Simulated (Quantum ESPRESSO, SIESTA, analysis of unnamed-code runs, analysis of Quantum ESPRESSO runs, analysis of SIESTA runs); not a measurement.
# V_F in MgF2 (P4_2/mnm): how far do the levels depend on the basis, the mesh and the program? (SIESTA and Quantum ESPRESSO), part 6 of 6

Question: at which Fermi levels does V_F in MgF2 (P4_2/mnm) change its charge, and how much of the answer depends on the basis, the mesh and the program? The model is a cell of 72 host atoms with 1 F taken out.

SIESTA and Quantum ESPRESSO ; SIESTA numerical-orbital DFT, PBEsol, DZP basis, PseudoDojo 0.4.1 potentials converted to PSML; charged supercells in a uniform background, point-charge correction with alignment at far sites.

So far. Step 11 (SIESTA, PBEsol, DZP, mesh 180 Ry, energy shift 0.005 …): Against the first level the gap goes from 6.66 to 6.66 eV, and the level that moves most, (0/−1), from 6.08 to 6.09 eV.

**12. Quantum ESPRESSO, plane waves, PBEsol, k = ¼**

Level of this step: Quantum ESPRESSO plane-wave DFT, PBEsol, PseudoDojo 0.4.1 SR PBEsol standard potentials; single point of a defect supercell at fixed charge in a uniform background (Quantum ESPRESSO).

The same functional and the same PseudoDojo potentials in plane waves, on the same structures: what changes is the basis alone.

Input file pw.in:

```
&CONTROL
  calculation = 'scf'
  prefix = 'pwscf'
  outdir = './tmp'
  pseudo_dir = './pseudo'
  tprnfor = .true.
  disk_io = 'low'
/
&SYSTEM
  ibrav = 0
  nat = 71
  ntyp = 2
  ecutwfc = 84
  nbnd = 289
  occupations = 'smearing'
  smearing = 'fd'
  degauss = 0.00073499
  tot_charge = -1
  nosym = .true.
/
&ELECTRONS
  conv_thr = 7d-08
  electron_maxstep = 100
  mixing_beta = 0.5
/
ATOMIC_SPECIES
Mg    24.3050 Mg.upf
F     18.9984 F.upf
CELL_PARAMETERS angstrom
   9.2368440000    0.0000000000    0.0000000000
   0.0000000000    9.2368440000    0.0000000000
   0.0000000000    0.0000000000    9.2944560000
ATOMIC_POSITIONS crystal
Mg     0.2500945128    0.2490663478    0.1664175935
Mg    -0.0012781422    0.0011730197   -0.0001433112
[... 6 atom lines left out ...]
F      0.3494149084    0.3422467674    0.3295154660
[... 5 atom lines left out ...]
F      0.3502728854    0.3413048873    0.6699273201
[... 9 atom lines left out ...]
Mg     0.2703472095    0.7296717364    0.5001428809
[... 21 atom lines left out ...]
F      0.5995352958    0.3996800206    0.4996126723
[... 13 atom lines left out ...]
Mg     0.4893339110    0.5108636673    0.3421873211
[... 5 atom lines left out ...]
Mg     0.4892668968    0.5107731602    0.6571079577
[... 3 atom lines left out ...]
F      0.5988373302    0.9022533021    0.8340608638
K_POINTS crystal
1
0.25 0.25 0.25 1.0
```

Input file pp_potential.in:

```
&INPUTPP
  prefix = 'pwscf'
  outdir = './tmp'
  filplot = 'potential.dat'
  plot_num = 11
/
&PLOT
  nfile = 1
  filepp(1) = 'potential.dat'
  iflag = 3
  output_format = 6
  fileout = 'potential.cube'
/
```

Launch:

```sh
$ OMP_NUM_THREADS=1 pw.x -in pw.in > pw.out
$ OMP_NUM_THREADS=1 pp.x -in pp_potential.in > pp_potential.out
```

Log:

```text
This program is part of the open-source Quantum ESPRESSO suite
     for quantum simulation of materials; please cite
         "P. Giannozzi et al., J. Phys.:Condens. Matter 21 395502 (2009);
         "P. Giannozzi et al., J. Phys.:Condens. Matter 29 465901 (2017);
         "P. Giannozzi et al., J. Chem. Phys. 152 154105 (2020);
          URL
     in publications or presentations arising from this work. More details at

     Subspace diagonalization in iterative solution of the eigenvalue problem:
     a serial algorithm will be used

     G-vector sticks info
     --------------------
     sticks:   dense  smooth     PW     G-vecs:    dense   smooth      PW
     Sum        8121    8121   2093               556543   556543   73089

     Using Slab Decomposition

     bravais-lattice index     =            0
     lattice parameter (alat)  =      17.4551  a.u.
     unit-cell volume          =    5351.4047 (a.u.)^3
     number of atoms/cell      =           71
     number of atomic types    =            2
     number of electrons       =       570.00
     number of Kohn-Sham states=          289
     kinetic-energy cutoff     =      84.0000  Ry
     charge density cutoff     =     336.0000  Ry
     scf convergence threshold =      7.0E-08
     mixing beta               =       0.5000
     number of iterations used =            8  plain     mixing
     Exchange-correlation= PBESOL
                           (   1   4  10   8   0   0   0)

     celldm(1)=  17.455105  celldm(2)=   0.000000  celldm(3)=   0.000000
     celldm(4)=   0.000000  celldm(5)=   0.000000  celldm(6)=   0.000000

     crystal axes: (cart. coord. in units of alat)
               a(1) = (   1.000000   0.000000   0.000000 )
               a(2) = (   0.000000   1.000000   0.000000 )
               a(3) = (   0.000000   0.000000   1.006237 )

     reciprocal axes: (cart. coord. in units 2 pi/alat)
               b(1) = (  1.000000  0.000000  0.000000 )
               b(2) = (  0.000000  1.000000  0.000000 )
               b(3) = (  0.000000  0.000000  0.993801 )

     PseudoPot. # 1 for Mg read from file:
     Mg.upf
     Pseudo is Norm-conserving, Zval = 10.0
     Generated using ONCVPSP code by D. R. Hamann
     Using radial grid of 1510 points,  4 beta functions with:
                l(1) =   0
                l(2) =   0
                l(3) =   1
                l(4) =   1

     PseudoPot. # 2 for F  read from file:
     F.upf
     Pseudo is Norm-conserving + core correction, Zval =  7.0
     Generated using ONCVPSP code by D. R. Hamann
     Using radial grid of  832 points,  5 beta functions with:
                l(1) =   0
                l(2) =   0
                l(3) =   1
                l(4) =   1
                l(5) =   2

     atomic species   valence    mass     pseudopotential
     Mg               10.00    24.30500     Mg( 1.00)
     F                 7.00    18.99840     F ( 1.00)

     No symmetry found

   Cartesian axes

     site n.     atom                  positions (alat units)
         1        Mg     tau(   1) = (   0.2500945   0.2490663   0.1674556  )
         2        Mg     tau(   2) = (  -0.0012781   0.0011730  -0.0001442  )
         3        F      tau(   3) = (   0.3478475   0.3461266  -0.0001245  )
         4        F      tau(   4) = (   0.4032515   0.0982056   0.1658880  )
         5        F      tau(   5) = (   0.1516873   0.1517925  -0.0001797  )
         6        F      tau(   6) = (   0.0972939   0.4006953   0.1668893  )
         7        Mg     tau(   7) = (   0.2521701   0.2521582   0.5029467  )
         8        Mg     tau(   8) = (   0.0039086  -0.0039127   0.3371554  )
         9        F      tau(   9) = (   0.3494149   0.3422468   0.3315707  )
        10        F      tau(  10) = (   0.4034138   0.0988434   0.5031161  )
[...]
13        Mg     tau(  13) = (   0.2502073   0.2489821   0.8383822  )
[...]
starting charge     568.9809, renormalised to     570.0000
     Starting wfcs are  308 randomized atomic wfcs

     Self-consistent Calculation

     iteration #  1     ecut=    84.00 Ry     beta= 0.50
     Davidson diagonalization with overlap
     ethr =  1.00E-02,  avg # of iterations =  3.0

     total energy              =   -5162.78841474 Ry
     estimated scf accuracy    <       6.58174427 Ry

     iteration #  2     ecut=    84.00 Ry     beta= 0.50
     Davidson diagonalization with overlap
     ethr =  1.15E-03,  avg # of iterations =  2.0

     total energy              =   -5164.70472628 Ry
     estimated scf accuracy    <       0.68692979 Ry

     iteration #  3     ecut=    84.00 Ry     beta= 0.50
     Davidson diagonalization with overlap
     ethr =  1.21E-04,  avg # of iterations =  2.0

     total energy              =   -5164.78413979 Ry
     estimated scf accuracy    <       0.06850216 Ry

     iteration #  4     ecut=    84.00 Ry     beta= 0.50
     Davidson diagonalization with overlap
     ethr =  1.20E-05,  avg # of iterations =  5.0

     total energy              =   -5164.79064489 Ry
     estimated scf accuracy    <       0.01111629 Ry

     iteration #  5     ecut=    84.00 Ry     beta= 0.50
     Davidson diagonalization with overlap
     ethr =  1.95E-06,  avg # of iterations =  5.0

     total energy              =   -5164.79223990 Ry
     estimated scf accuracy    <       0.00025123 Ry

     iteration #  6     ecut=    84.00 Ry     beta= 0.50
     Davidson diagonalization with overlap
     ethr =  4.41E-08,  avg # of iterations =  3.0

     total energy              =   -5164.79234846 Ry
     estimated scf accuracy    <       0.00010368 Ry

     iteration #  7     ecut=    84.00 Ry     beta= 0.50
     Davidson diagonalization with overlap
     ethr =  1.82E-08,  avg # of iterations =  2.0

     total energy              =   -5164.79237188 Ry
     estimated scf accuracy    <       0.00000075 Ry

     iteration #  8     ecut=    84.00 Ry     beta= 0.50
     Davidson diagonalization with overlap
     ethr =  1.32E-10,  avg # of iterations =  3.0

     total energy              =   -5164.79237186 Ry
     estimated scf accuracy    <       0.00000146 Ry

     iteration #  9     ecut=    84.00 Ry     beta= 0.50
     Davidson diagonalization with overlap
     ethr =  1.32E-10,  avg # of iterations =  2.0

     End of self-consistent calculation

          k = 0.2500 0.2500 0.2485 ( 69571 PWs)   bands (ev):

   -68.5704 -68.5657 -68.5632 -68.5587 -68.5439 -68.5330 -68.5315 -68.5304
   -68.5287 -68.5164 -68.5138 -68.5131 -68.5120 -68.5115 -68.5015 -68.4995
   -68.4974 -68.4955 -68.3884 -68.3871 -68.3746 -68.0317 -68.0294 -68.0267
   -35.5567 -35.5521 -35.5516 -35.5506 -35.5472 -35.5468 -35.5446 -35.5325
   -35.5301 -35.5284 -35.5274 -35.5220 -35.5207 -35.5203 -35.5168 -35.5160
   -35.5152 -35.5138 -35.5134 -35.5121 -35.5119 -35.5039 -35.5018 -35.5013
[...]
1.5119   1.5199   1.5420   1.5572   1.5652   1.5763   1.5999   1.6192
     1.6533   1.6629   1.6731   1.6887   1.7092   1.7244   1.7499   1.7796
     1.7818   1.8492   1.9411   2.0448   7.5839   9.7350  10.6150  10.6938
    11.1577

     the Fermi energy is     8.7599 ev

!    total energy              =   -5164.79237203 Ry
     estimated scf accuracy    <       0.00000005 Ry
     smearing contrib. (-TS)   =       0.00000000 Ry
     internal energy E=F+TS    =   -5164.79237203 Ry

     The total energy is F=E-TS. E is the sum of the following terms:
     one-electron contribution =   -3024.63084279 Ry
     hartree contribution      =    1685.16423919 Ry
     xc contribution           =    -890.06059805 Ry
     ewald contribution        =   -2935.26517037 Ry

     convergence has been achieved in   9 iterations

     Forces acting on atoms (cartesian axes, Ry/au):

     atom    1 type  1   force =     0.00050694   -0.00004905   -0.00044813
     atom    2 type  1   force =    -0.00117499    0.00106234    0.00006872
     atom    3 type  2   force =     0.00047285    0.00085715    0.00002169
     atom    4 type  2   force =    -0.00030429    0.00045515    0.00016289
     atom    5 type  2   force =    -0.00081846   -0.00030385    0.00007157
     atom    6 type  2   force =     0.00084262   -0.00053902    0.00006483
[...]
atom   69 type  2   force =    -0.00083326   -0.00001685   -0.00038228
     atom   70 type  2   force =    -0.00216444    0.00114075    0.00057333
     atom   71 type  2   force =     0.00044348   -0.00078193   -0.00006228

     Total force =     0.012899     Total SCF correction =     0.000146

=------------------------------------------------------------------------------=
   JOB DONE.
=------------------------------------------------------------------------------=
```

On the kept structures the largest force at this level is 0.13 eV/Å, so they are close to rest here too.

By state, in eV; the first energy still holds the atoms taken out or put in:

```
charge  moment (μB)  energy over the host, electrons at the valence top  point-charge term  potential shift at far sites  its spread  correction
    −1            0                                             678.617              0.410                        -0.032       0.063       0.441
     0            1                                             672.747              0.000                             -           -       0.000
    +1            0                                             667.136              0.410                        -0.135       0.086       0.275
```

Against the first level the gap goes from 6.66 to 6.87 eV, and the level that moves most, (0/−1), from 6.08 to 6.31 eV; counted from the conduction bottom it moves by 0.02 eV, so it follows the conduction band more closely, by this count alone (no common zero is set between the two levels of method).

**13. Side by side**

Gap and levels in eV, each above its own valence top; later rows of the first program name only what differs from the first row:

```
                                                                             level of method   gap  (+1/0)  (0/−1)           runs
SIESTA, PBEsol, DZP, mesh 300 Ry, energy shift 0.005 Ry, with orbitals at the vacancy, k = ¼  6.66    5.17    6.08    relaxations
                                                                SIESTA, energy shift 0.02 Ry  6.50    5.21    5.84  single points
                                                                SIESTA, energy shift 0.01 Ry  6.62    5.18    6.03  single points
                                                               SIESTA, energy shift 0.002 Ry  6.66    5.17    6.07  single points
                                                                                 SIESTA, SZP  5.95    4.59    5.31  single points
                                                                                 SIESTA, TZP  6.67    5.14    6.07  single points
                                                     SIESTA, without orbitals at the vacancy  6.66    5.21    6.09  single points
                                                                         SIESTA, mesh 180 Ry  6.66    5.16    6.09  single points
                                                Quantum ESPRESSO, plane waves, PBEsol, k = ¼  6.87    5.34    6.31  single points
```

Formation energies in eV with the Fermi level at the valence top and the elements as references, each run at its own level:

```
                                                                             level of method    +1     0     −1
SIESTA, PBEsol, DZP, mesh 300 Ry, energy shift 0.005 Ry, with orbitals at the vacancy, k = ¼  1.92  7.09  13.17
                                                                SIESTA, energy shift 0.02 Ry  2.53  7.74  13.58
                                                                SIESTA, energy shift 0.01 Ry  2.14  7.32  13.35
                                                               SIESTA, energy shift 0.002 Ry  1.77  6.94  13.00
                                                                                 SIESTA, SZP  2.39  6.97  12.28
                                                                                 SIESTA, TZP  1.94  7.08  13.16
                                                     SIESTA, without orbitals at the vacancy  2.03  7.24  13.33
                                                                         SIESTA, mesh 180 Ry  1.94  7.10  13.18
```

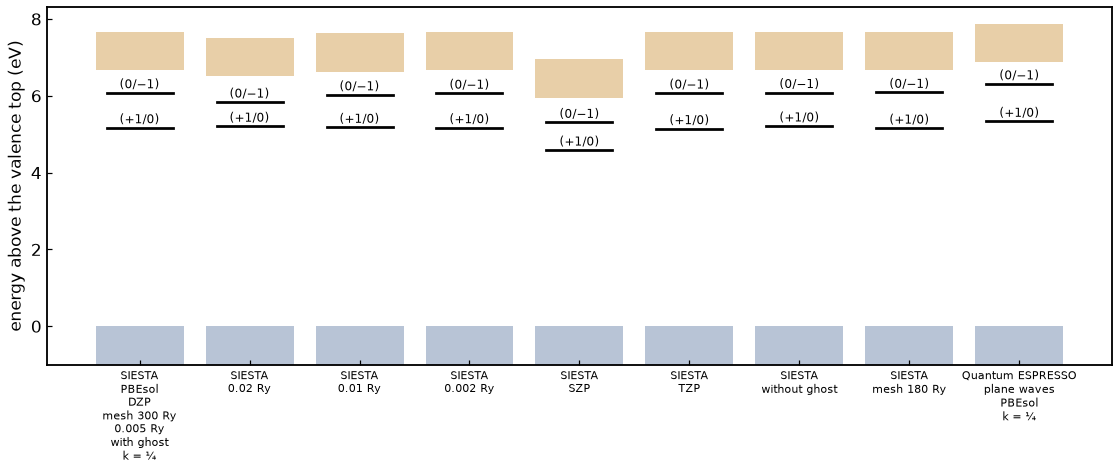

Transition levels between the valence band (below) and the conduction band (above), by level of method.

**14. Summary of results**

* gap of the host (SIESTA, PBEsol): 6.66 eV
* largest difference in a level, orbitals against plane waves: 0.23 eV
* difference in the gap, orbitals less plane waves: -0.21 eV
* largest shift of a level that keeps clear of the band edges, SIESTA, energy shift 0.02 Ry: 0.24 eV
* largest shift of a level that keeps clear of the band edges, SIESTA, energy shift 0.01 Ry: 0.05 eV
* largest shift of a level that keeps clear of the band edges, SIESTA, energy shift 0.002 Ry: 0.01 eV
* largest shift of a level that keeps clear of the band edges, SIESTA, SZP: 0.77 eV
* largest shift of a level that keeps clear of the band edges, SIESTA, TZP: 0.02 eV
* largest shift of a level that keeps clear of the band edges, SIESTA, without orbitals at the vacancy: 0.05 eV
* largest shift of a level that keeps clear of the band edges, SIESTA, mesh 180 Ry: 0.01 eV
* level (plus 1/0), SIESTA, PBEsol, DZP, mesh 300 Ry, energy shift 0.005 Ry, with orbitals at the vacancy, k = ¼: 5.17 eV above the valence top
* level (0/minus 1), SIESTA, PBEsol, DZP, mesh 300 Ry, energy shift 0.005 Ry, with orbitals at the vacancy, k = ¼: 6.08 eV above the valence top

What this shows: At the level trusted most (SIESTA, PBEsol, DZP, mesh 300 Ry, energy shift 0.005 Ry, with orbitals at the vacancy, k = ¼) the charge changes at 5.17 eV (+1/0) and 6.08 eV (0/−1) above the valence top, in a gap of 6.66 eV. Orbitals and plane waves agree on the levels within 0.23 eV ((0/−1) differs most) and on the gap within 0.21 eV, the error of the basis that matters where a level is near an edge. As the energy shift falls from 0.02 to 0.002 Ry, the formation energy at charge +1 goes 2.53, 2.14, 1.92, 1.77 eV; the last step changes it by 0.15 eV. The levels that keep clear of the band edges move by at most 0.24 eV (energy shift 0.02 Ry), 0.05 eV (energy shift 0.01 Ry), 0.01 eV (energy shift 0.002 Ry), 0.77 eV (SZP), 0.02 eV (TZP), 0.05 eV (without orbitals at the vacancy) and 0.01 eV (mesh 180 Ry). Of the charges placed (−1, 0 and +1), the lowest changes at 5.17 eV (+1/0) and 6.08 eV (0/−1) above the valence top, in a gap of 6.66 eV. No levels were formed for SIESTA numerical-orbital DFT, PBEsol, TZDP basis, PseudoDojo 0.4.1 potentials converted to PSML (a run was refused). The formation energy turns negative for some Fermi levels (Mg-rich), which would push the Fermi level away from there. Only the charges −1, 0 and +1 were placed; others may be stable too. Keep in mind: one k-point off the zone centre stands for the whole zone; PBEsol makes the gap too small and tends to spread out bound carriers; where a gas molecule sets a chemical potential or the host's formation energy, its binding is uncorrected.

[Logs are printed without paths, hosts, clocks, repeated set-up lines and the standing remarks that a program may print on its own settings, such as how far it seeks lower states.]

[Hosts, paths, dates, database ids (printed as entryN), source tags and the programs' standing remarks are cut or masked in the printed files.]

[For some hosts the program warned that the k-mesh of the response run may be too coarse for force constants and the static dielectric constant; such warnings are not shown here.]

[Charge tables in the logs are Mulliken or Hirshfeld populations, whose sizes and signs can differ; where basis functions stand at a vacancy, SIESTA counts their charge against the missing atom's valence.]

[In relaxation paths of CP2K, step 0 can be the structure after the first move, since the trajectory file begins there, and the last row can be the final structure solved once more.]

[This study's Quantum ESPRESSO runs used version 7.5.]
